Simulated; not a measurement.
# The crystal structure of Nb₄GaSe₈

Nb₄GaSe₈ in the cubic space group F4̄3m; a = 10.365 Å. Cell and atoms were relaxed with PBEsol.

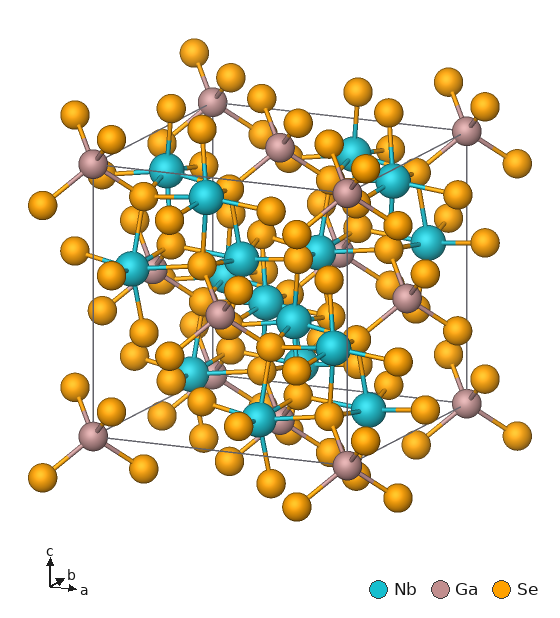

Thin lines mark the conventional cell. Atoms beyond the cell are drawn where they complete the neighbours of those inside.

Each Nb has six Se neighbours, three at 2.52 Å and three at 2.75 Å. Around each Ga lie four Se, at the corners of a regular tetrahedron, 2.43 Å away. No two GaSe₄ tetrahedra have an atom in common. Taken together, the bonds run through the whole crystal in three dimensions.

The conventional cell holds 4 formula units in 1113.5 Å³, which makes a density of 6.40 g/cm³.

Cost of the run (cell relaxation, PBEsol, Nb4GaSe8, 13 atoms, k-mesh 6×6×6, cutoff 420 eV): 44 s of wall time on 8 threads of Arm Neoverse V2, shared host.
